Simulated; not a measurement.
# ZnS: single-point calculation

System: ZnS (2 atoms in the cell).
Method: DFT, PBE, plane waves, PAW, no spin polarisation.

The structure derives from a Materials Project entry. Figures and captions count atoms from 1; the log counts them from 0 in places.

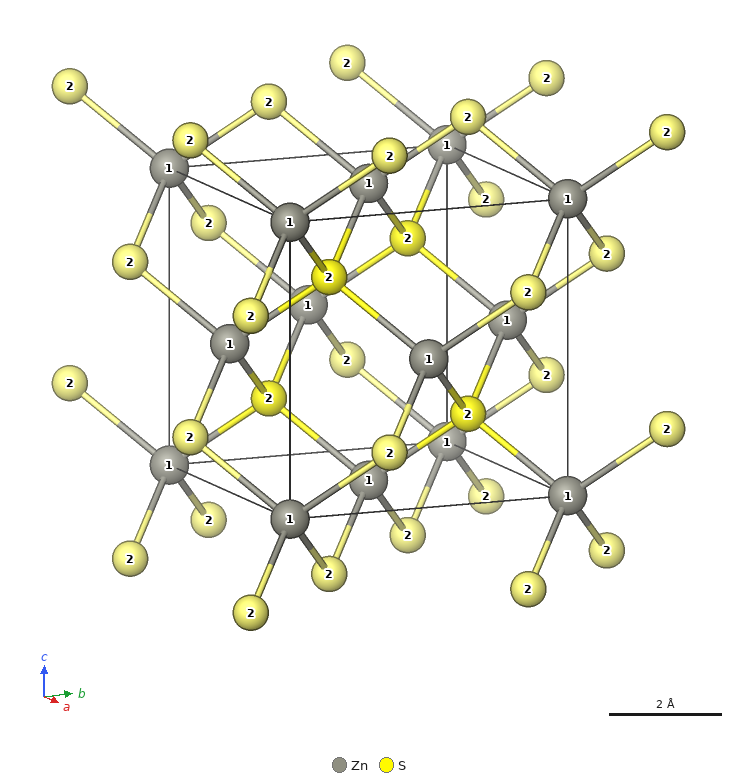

Figure 1. The input geometry (ball-and-stick view of the cell 4 times as large as that of the calculation, set on its symmetry axes, seen slightly off an axis; neighbours outside the cell are drawn fainter; atoms are numbered from 1 in the order of the input).

Input:
```yaml
crystal:
  lattice:
    - [0.0, 2.7211543038, 2.7211543038]
    - [2.7211543038, 0.0, 2.7211543038]
    - [2.7211543038, 2.7211543038, 0.0]
  atoms:
    - { symbol: Zn, position: [0.0, 0.0, 0.0] }
    - { symbol: S, position: [0.75, 0.75, 0.75] }
basis:
  ecutwfc: 420
kpoints:
  mp_grid: { grid: [7, 7, 7] }
hamiltonian:
  xc: pbe
scf:
  occupations: { method: gaussian, width: 0.02 }
  algorithm: direct_min
output:
  forces: true
  eigenvalues: true
  stress: true
```

Run as:
```bash
dft run input.yaml --threads 4 --pin off --max-ram 8192MiB --backend cpu --events-out ev --progress --plain --runs-dir out
```

Output:
```
Engine: dft, x86_64-unknown-linux-gnu
Pseudopotentials: kind: paw
Pseudopotential: Zn, paw, valence charge 12, recommended cutoff 420 eV (normal), Zn.paw
Pseudopotential: S, paw, valence charge 6, recommended cutoff 420 eV (normal), S.paw
Functional definition: PBE
  parameter kappa = 0.804
  parameter beta = 0.06672455060314922
  exchange = pbe_x(kappa = kappa, mu = beta*pi^2/3)
  correlation = pbe_c(beta = beta)
Crystal: 2 atoms, lattice volume = 40.299 Å³
Basis set: ecut = 420 eV, 749 PW (Γ), exchange–correlation on 54×54×54 points (8 copies of the dense FFT grid, shifted against one another)
Bands: 13, of which v1, the nominal top of the filled ones, is band 9 counted from 1 (8 counted from 0)
Symmetry: 24 space group operations
Space group: F-43m (ITA 216), of the structure as read, at distance tolerance 3.4e-5 Å
k-points: 20 of 343 (time reversal used)
Non-local potential: Zn, projectors of the file, l = 0: 2, l = 1: 2, l = 2: 3, l = 3: 1
Non-local potential: S, projectors of the file, l = 0: 2, l = 1: 2, l = 2: 2
PAW form: soft (Blöchl's): semilocal exchange-correlation on the pseudo side does not see the compensation charge
PAW one-centre angular grid: Zn, 590 points (default); XC on 64 Gauss nodes
PAW one-centre angular grid: S, 110 points (default); XC on 64 Gauss nodes
Initial density: superposition of atomic densities (neutral atoms: chi_scale 0, normalization atom), corrected by the library's trained network
Initial wavefunctions: pseudopotential atomic-orbital guess
Functional: x = pbe(κ = 0.804, μ = 0.2195149727645171), c = pbe(β = 0.06672455060314922)
SCF iter   1: F=—  HF=-4222.733408 eV  |F-HF|=—  |Δ(HF+E_count)|=         —  Δρ=7.20e-4  dr2=2.75e-4  ethr=1.77e-3  ⟨swp⟩=9.9  Hψ=1358  notcnv=0
preconditioner: auto → none  [insulator: Δε(μ)=2.011 eV  Ē_g=12.100 eV  σ=0.020 eV  W_gap=1.00  n_scr=14 (ndim 8)  ℏωp=24.8 eV  f_vac=0.030  D(μ)=0.00/eV (n_scr^D=0)  ε∞_Penn≈5.2]
iter 2 solved again at ethr=1.21e-7 eV; its pass at ethr=1.53e-6 eV (dr2=2.17e-5 eV) is discarded
SCF iter   2: F=—  HF=-4222.733542 eV  |F-HF|=—  |Δ(HF+E_count)|=   1.34e-4  Δρ=2.09e-4  dr2=2.17e-5  ethr=1.21e-7  ⟨swp⟩=2.4  Hψ=1341  notcnv=0  defer=4
SCF iter   3: F=—  HF=-4222.733536 eV  |F-HF|=—  |Δ(HF+E_count)|=   6.04e-6  Δρ=3.78e-5  dr2=6.79e-7  ethr=1.21e-7  ⟨swp⟩=3.0  Hψ=503  notcnv=0
SCF iter   4: F=-4222.733536 eV  HF=-4222.733536 eV  |F-HF|=4.13e-8  |Δ(HF+E_count)|=   2.16e-7  Δρ=8.66e-6  dr2=1.96e-8  ethr=3.77e-9  ⟨swp⟩=2.8  Hψ=480  notcnv=0
SCF 1 converged in 4 iterations: F = -4222.733536 eV  dr2 = 1.96e-8
  Residual-converged pass: ⟨swp⟩=4.0  Hψ=757  notcnv=0  max |occ|·‖R‖ = 5.1e-6 eV (tolerance 6.7e-6 eV)  dr2=2.48e-8  dr2_onsite=1.79e-8  max |Δocc| = 0.0e0
  greatest PAW one-centre occupation: 0.983 electrons in one spin orbital (limit 2), on the Zn atom at site 0 (counted from 0), in its partial waves of l = 2
```

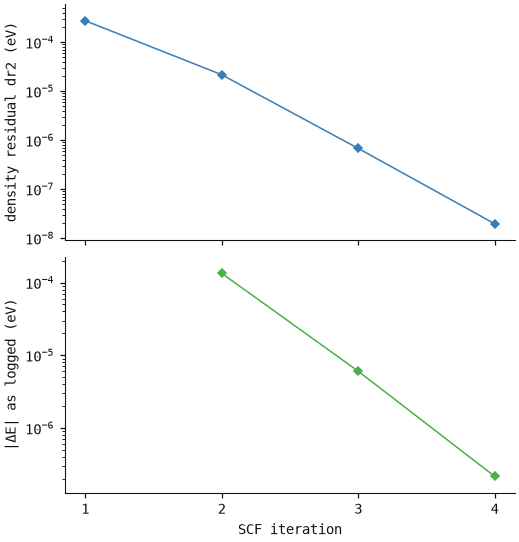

Figure 2. Convergence of the self-consistent field: density residual dr2 and size of the energy change against the SCF iteration. The residual falls at every step.

```
SCF converged after 4 iterations
Stability not checked: this state was not tested for a lower state beside it, because a direct minimisation reached the state, and no test of it is asked (direct_minimisation; see scf.lower_state_search)
Free energy (F): -4222.733536 eV
Harris-Foulkes:  -4222.733536 eV  (|F-HF|=4.13e-8)
Internal energy: -4222.733536 eV  (E = F + TS)
E sigma→0 (E₀):  -4222.733536 eV
Fermi energy:    6.524058 eV
--- Per-component energies (eV) ---
  E_band       = 1.465111
  E_kinetic    = 237.820773
  E_local      = -2054.738455  (includes V_loc(G=0)·N_el)
  E_nonlocal   = 642.903056
  E_hartree    = 858.706964
  E_xc         = -234.120964
  E_vxc        = -139.177952  (∫ρ·V_xc dr)
  E_paw        = -2428.747850  (= ΣΔE_a)
  E_vpaw       = -402.747979  (= ΣTr[D̂ρ^β])
  E_aug_tail   = -0.000348  (compensation charges beyond the density's cutoff)
  E_ewald      = -1244.556711
  E_smearing   = -0.000000  (= −TS)
  E_closure    = 0.000000  (closes the sum)
  Σ components = -4222.733536   (vs F -4222.733536, Δ=0.00e0)
--- Forces (eV/Å), atoms counted from 1 ---
  atom   1  Zn    -0.00000000     0.00000000    -0.00000000
  atom   2  S      0.00000000    -0.00000000     0.00000000
  max |Σ_I F_I| component: 2.78e-17 eV/Å
--- Stress (GPa, compression-positive) ---
        0.053772      -0.000000      -0.000000
       -0.000000       0.053772       0.000000
       -0.000000       0.000000       0.053772
  P = ⅓ Tr σ = 0.0538 GPa (0.538 kbar)
--- Band table (eV; the first three rows and the last of 20) ---
  k-point 0: bands = ["-7.4820", "-0.7398", "-0.7398", "-0.7398", "-0.2647", "-0.2647", "5.5151", "5.5151", "5.5151", "7.5328", "11.8989", "11.8989", "11.8989"]
  k-point 1: bands = ["-7.3364", "-0.7346", "-0.7142", "-0.7142", "-0.2664", "-0.2664", "4.1778", "5.3344", "5.3344", "8.4928", "11.8064", "12.2055", "12.2055"]
  k-point 2: bands = ["-6.9763", "-0.6636", "-0.6636", "-0.6474", "-0.2598", "-0.2598", "2.2731", "4.9733", "4.9733", "8.9312", "12.5403", "12.5403", "12.7399"]
  k-point 19: bands = ["-6.3127", "-0.6151", "-0.4891", "-0.3229", "-0.2761", "0.0818", "1.0213", "2.5716", "3.4323", "10.5983", "11.6526", "13.4268", "14.3939"]
```

Summary:

```csv
quantity,value
outcome,converged
space group (tolerance 0.01 Å),F-43m (216)
electrons treated,18
free energy,−4222.7335 eV
Fermi energy,6.524 eV
gap on the k-point mesh,2.02 eV
pressure,0.05 GPa
largest force (length of the vector),under 0.001 eV/Å
hardware,"4 threads of Intel Xeon @ 2.50GHz (Skylake/Cascade Lake), 189 GiB of memory available, shared host"
wall time,4.4 s (CPU time 4.3 s)
peak memory,0.32 GiB
```

Notes:

Settings chosen away from the usual ones: scf.algorithm set to direct_min; kpoints.mp_grid.grid set to [7, 7, 7] (from [10, 10, 10]). These settings are looser than, or depart from, a standard set-up, so the numbers are not reference values for this system.
